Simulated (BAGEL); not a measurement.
**C3H6O (acetone), step by step**

Wanted: a single-point energy (HF/6-311+G**), then energy and gradient (CASSCF(2,2)/6-311+G**) of C3H6O (acetone). 

Program for the calculation: BAGEL 1.2.2.

1 further run of the same task is left out (set aside as unsound or not needed).

**Experimental background.**

NIST CCCBDB quotes, for the gas: dipole moment 2.88 D.

The runs below are set against these values where they give the same quantity.

### 1 The structure to begin with

C3H6O: 10 atoms, total charge 0, spin state singlet. SMILES: `CC(C)=O`. Geometry: relaxed at PBE0-D4/def2-TZVP.

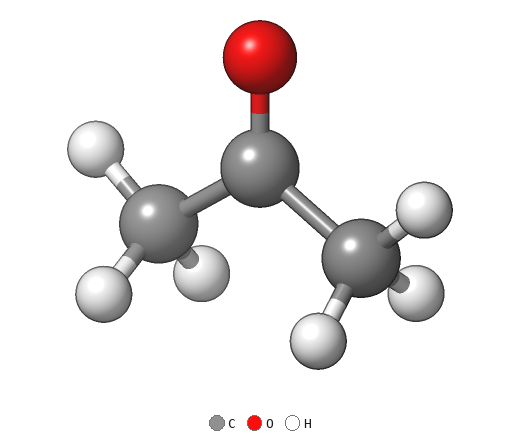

Viewed from a chosen angle; carbon grey, oxygen red, hydrogen white.

### 2 A single-point energy at HF/6-311+G(d,p) (density fitting with tzvpp-jkfit) (run 1)

hf.json

```json
{ "bagel" : [

{
  "title" : "molecule",
  "basis" : "6-311+gss.json",
  "df_basis" : "tzvpp-jkfit",
  "geometry" : [
    { "atom" : "C", "xyz" : [    -1.44280590,     1.59436193,    -1.14422917 ] },
    { "atom" : "C", "xyz" : [     0.94108361,     0.08825021,    -0.75702429 ] },
    { "atom" : "C", "xyz" : [     0.99229519,    -1.63688077,     1.50630069 ] },
    { "atom" : "O", "xyz" : [     2.71175699,     0.25473508,    -2.18093292 ] },
    { "atom" : "H", "xyz" : [    -3.09404858,     0.35243392,    -1.15518958 ] },
    { "atom" : "H", "xyz" : [    -1.69791892,     2.91169001,     0.42896783 ] },
    { "atom" : "H", "xyz" : [    -1.33754815,     2.64448274,    -2.90942234 ] },
    { "atom" : "H", "xyz" : [    -0.44200694,    -3.11067817,     1.29181678 ] },
    { "atom" : "H", "xyz" : [     2.84725035,    -2.50502095,     1.69281666 ] },
    { "atom" : "H", "xyz" : [     0.52175338,    -0.59337400,     3.22651839 ] }
  ]
},

{
  "title" : "hf"
},

{
  "title" : "print",
  "file" : "orbitals.molden",
  "orbitals" : true
}

]}
```

The basis set 6-311+G** is read from a file made from the Basis Set Exchange's data (not shown).

Launch:

```bash
$ BAGEL_NUM_THREADS=1 BAGEL hf.json > hf.out
```

Output:

```text
* using 1 threads per process

  ===============================================================
  ===============================================================

  *** Geometry ***

  { "atom" : "C", "xyz" : [     -1.442806,      1.594362,     -1.144229 ] },
  { "atom" : "C", "xyz" : [      0.941084,      0.088250,     -0.757024 ] },
  { "atom" : "C", "xyz" : [      0.992295,     -1.636881,      1.506301 ] },
  { "atom" : "O", "xyz" : [      2.711757,      0.254735,     -2.180933 ] },
  { "atom" : "H", "xyz" : [     -3.094049,      0.352434,     -1.155190 ] },
  { "atom" : "H", "xyz" : [     -1.697919,      2.911690,      0.428968 ] },
  { "atom" : "H", "xyz" : [     -1.337548,      2.644483,     -2.909422 ] },
  { "atom" : "H", "xyz" : [     -0.442007,     -3.110678,      1.291817 ] },
  { "atom" : "H", "xyz" : [      2.847250,     -2.505021,      1.692817 ] },
  { "atom" : "H", "xyz" : [      0.521753,     -0.593374,      3.226518 ] },

  Number of auxiliary basis functions:      410

  Since a DF basis is specified, we compute 2- and 3-index integrals:
    o Being stored without compression. Storage requirement is 0.050 GB

  Number of basis functions:      124
  Number of electrons      :       32

    * METHOD: MOLECULE                             0.23

  *** RHF ***

  === Nuclear Repulsion ===
   119.9187136715

      * DIIS with orbital gradients will be used.

  === RHF iteration (6-311+gss.json) ===
      0       -191.67740497          0.02471001           0.08
      1       -191.91412421          0.01521725           0.08
      2       -192.00989011          0.00316710           0.08
      3       -192.01509397          0.00135616           0.08
      4       -192.01617673          0.00021636           0.08
      5       -192.01625289          0.00010269           0.08
      6       -192.01626655          0.00004656           0.08
      7       -192.01626983          0.00001028           0.08
      8       -192.01626996          0.00000251           0.08
      9       -192.01626997          0.00000121           0.08
     10       -192.01626997          0.00000036           0.08
     11       -192.01626997          0.00000014           0.08
     12       -192.01626997          0.00000003           0.08
     13       -192.01626997          0.00000002           0.08
     14       -192.01626997          0.00000001           0.08
    * SCF iteration converged.

    * Permanent dipole moment:
           (    1.062536,     0.099781,    -0.854576) a.u.

    * METHOD: HF                                   1.40

    * METHOD: PRINT                                0.02

  ===============================================================
```

It took 1.8 s on 1 thread of Arm Neoverse V2, shared host; peak memory 0.14 GiB.

### 3 Energy and gradient at CASSCF(2,2)/6-311+G(d,p) (density fitting with tzvpp-jkfit) (run 2)

calc.json

```json
{ "bagel" : [

{
  "title" : "molecule",
  "basis" : "6-311+gss.json",
  "df_basis" : "tzvpp-jkfit",
  "geometry" : [
    { "atom" : "C", "xyz" : [ -1.44280590,  1.59436193, -1.14422917 ] },
    { "atom" : "C", "xyz" : [  0.94108361,  0.08825021, -0.75702429 ] },
    { "atom" : "C", "xyz" : [  0.99229519, -1.63688077,  1.50630069 ] },
    { "atom" : "O", "xyz" : [  2.71175699,  0.25473508, -2.18093292 ] },
    { "atom" : "H", "xyz" : [ -3.09404858,  0.35243392, -1.15518958 ] },
    { "atom" : "H", "xyz" : [ -1.69791892,  2.91169001,  0.42896783 ] },
    { "atom" : "H", "xyz" : [ -1.33754815,  2.64448274, -2.90942234 ] },
    { "atom" : "H", "xyz" : [ -0.44200694, -3.11067817,  1.29181678 ] },
    { "atom" : "H", "xyz" : [  2.84725035, -2.50502095,  1.69281666 ] },
    { "atom" : "H", "xyz" : [  0.52175338, -0.59337400,  3.22651839 ] }
  ]
},
{
  "title" : "hf"
},
{
  "title" : "force",
  "method" : [
    {
      "title" : "casscf",
      "nstate" : 1,
      "nact" : 2,
      "nclosed" : 15,
      "nspin" : 0,
      "active" : [15, 24],
      "maxiter" : 200,
      "natocc" : true
    }
  ]
}

]}
```

The basis set 6-311+G** is read from a file made from the Basis Set Exchange's data (not shown).

Launch:

```bash
$ BAGEL_NUM_THREADS=1 BAGEL calc.json > calc.out
```

Output:

```text
* using 1 threads per process

  ===============================================================
  ===============================================================

  *** Geometry ***

  { "atom" : "C", "xyz" : [     -1.442806,      1.594362,     -1.144229 ] },
  { "atom" : "C", "xyz" : [      0.941084,      0.088250,     -0.757024 ] },
  { "atom" : "C", "xyz" : [      0.992295,     -1.636881,      1.506301 ] },
[... 6 lines of this table left out ...]
  { "atom" : "H", "xyz" : [      0.521753,     -0.593374,      3.226518 ] },

  Number of auxiliary basis functions:      410

  Since a DF basis is specified, we compute 2- and 3-index integrals:
    o Being stored without compression. Storage requirement is 0.050 GB

  Number of basis functions:      124
  Number of electrons      :       32

    * METHOD: MOLECULE                             0.24

  *** RHF ***

  === Nuclear Repulsion ===
   119.9187136715

      * DIIS with orbital gradients will be used.

  === RHF iteration (6-311+gss.json) ===
      0       -191.67740497          0.02471001           0.08
      1       -191.91412421          0.01521725           0.08
      2       -192.00989011          0.00316710           0.08
[... 11 lines of this table left out ...]
     14       -192.01626997          0.00000001           0.08
    * SCF iteration converged.

    * Permanent dipole moment:
           (    1.062536,     0.099781,    -0.854576) a.u.

    * METHOD: HF                                   1.40

  The gradients will be computed analytically.
  ---------------------------
      CASSCF calculation
  ---------------------------

    ==== Active orbitals : =====
         Orbital 15
         Orbital 24
    ============================

    * nstate   :      1
    * nclosed  :     15
    * nact     :      2
    * nvirt    :    107
  === CASSCF iteration (6-311+gss.json) ===

    * Using the second-order algorithm

      0  0      -192.01865217     5.41e-04      0.03

      1  0      -192.04261836     1.80e-03      0.46
[... 31 lines of this table left out ...]
     17  0      -192.04779078     8.71e-09      0.38

    * Second-order optimization converged. *

     guess   0:   closed 1.                   open ..

  === FCI iteration ===

      0  0      -192.01430800     8.84e-02      0.00
      1  0      -192.04714705     9.97e-03      0.00
      2  0 *    -192.04779078     6.29e-16      0.00

     * ci vector, state   0, <S^2> = 0.0000
       2.     0.9824210201
       .2    -0.1866787061

  * Nuclear energy gradient

    o Atom   0
        x          0.0060311337
        y         -0.0049241642
        z          0.0009602820
    o Atom   1
        x         -0.0041776822
        y         -0.0003836904
        z          0.0033525620
    o Atom   2
        x         -0.0001990595
        y          0.0054157907
        z         -0.0056482010
    o Atom   3
        x          0.0037385635
        y          0.0003556578
        z         -0.0030071347
    o Atom   4
        x         -0.0040042586
        y         -0.0027778080
        z          0.0011049005
    o Atom   5
        x         -0.0008652149
        y          0.0023870144
        z          0.0042001522
    o Atom   6
        x          0.0012278521
        y          0.0021901081
        z         -0.0041067309
    o Atom   7
        x         -0.0040011805
        y         -0.0028319092
        z         -0.0002904611
    o Atom   8
        x          0.0044589212
        y         -0.0016399167
        z         -0.0004864984
    o Atom   9
        x         -0.0022090748
        y          0.0022089176
        z          0.0039211294
  * Gradient computed with                              2.27

    * METHOD: FORCE                               10.98

  ===============================================================
```

Run time: 13 s. Hardware: 1 thread of Arm Neoverse V2, shared host; peak memory 0.17 GiB.

### 4 Outcome

| quantity | value |
| --- | --- |
| run 1, HF/6-311+G**: total energy | -192.01627 Eh |
| run 1, HF/6-311+G**: dipole moment | 3.48 D |
| run 1, HF/6-311+G**: HOMO energy | -11.29 eV |
| run 1, HF/6-311+G**: LUMO energy | 1.74 eV |
| run 1, HF/6-311+G**: HOMO–LUMO gap | 13.03 eV |
| run 2, CASSCF(2,2)/6-311+G**: total energy | -192.04779 Eh |
| run 2, CASSCF(2,2)/6-311+G**: largest force on an atom | 0.403 eV/Å |

**Reading.** At HF/6-311+G**: Experiment gives 2.88 D for the dipole moment (NIST CCCBDB), so the computed value is 0.60 D (21 %) too high. The largest force (run 2, CASSCF(2,2)/6-311+G**) is 0.40 eV/Å: the shape isn't a stationary point for this species at this level.
